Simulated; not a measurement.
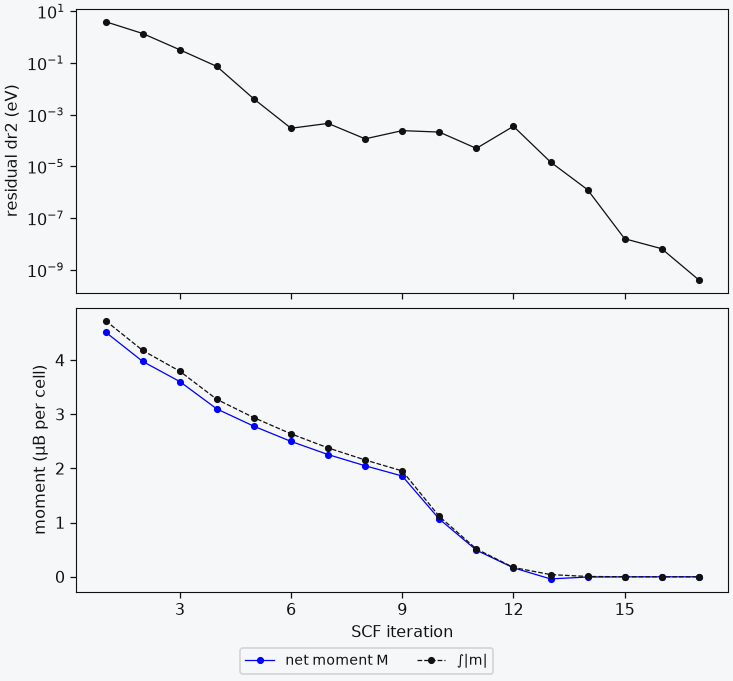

The plot shows the SCF iterations of a calculation: density residual dr2, magnetic moments. dr2 is the charge part; the magnetisation has a residual of its own.

Program: an electronic-structure code.

```
crystal:
  lattice:
    - [4.721, 0.0, 0.0]
    - [0.0, 4.721, 0.0]
    - [0.0, 0.0, 4.721]
  atoms:
    - { symbol: V, position: [0.25, 0.0, 0.5], spin: 2.0 }
    - { symbol: V, position: [0.5, 0.75, 0.0], spin: 2.0 }
    - { symbol: V, position: [0.75, 0.0, 0.5], spin: 2.0 }
    - { symbol: V, position: [0.5, 0.25, 0.0], spin: 2.0 }
    - { symbol: V, position: [0.0, 0.5, 0.75], spin: 2.0 }
    - { symbol: V, position: [0.0, 0.5, 0.25], spin: 2.0 }
    - { symbol: Si, position: [0.0, 0.0, 0.0] }
    - { symbol: Si, position: [0.5, 0.5, 0.5] }
magnetization:
  spin_polarized: true
hamiltonian:
  xc: pbe
  pseudopotentials: { kind: paw }
basis:
  ecutwfc: 420
kpoints:
  mp_grid: { grid: [5, 5, 5] }
scf:
  occupations: { method: fermi_dirac, width: 0.1 }
  lower_state_search: "off"
output:
  forces: true
  stress: true
```

Did the calculation converge?

It converged, after 17 iterations. The residual falls unevenly and jumps up by a factor of two or more twice on the way down. The program keeps the magnetisation out of the quasi-Newton mixer until iteration 8 and then restarts the mixer with it. The program put off closing at iteration 15, as the moment had not settled.

Read the residual at the first and at the last step drawn.

It starts near 4 and ends near 4 × 10⁻¹⁰ eV.

What happens to the magnetisation?

The net moment goes from 4.5 to 0.0 μB per cell. ∫|m| ends at 0.0 μB, so the magnetism dies out.

Time and hardware: the run behind this (8 atoms in its input) took 3.9 s of wall time on 2 threads (processor not recorded). The program was a development build.
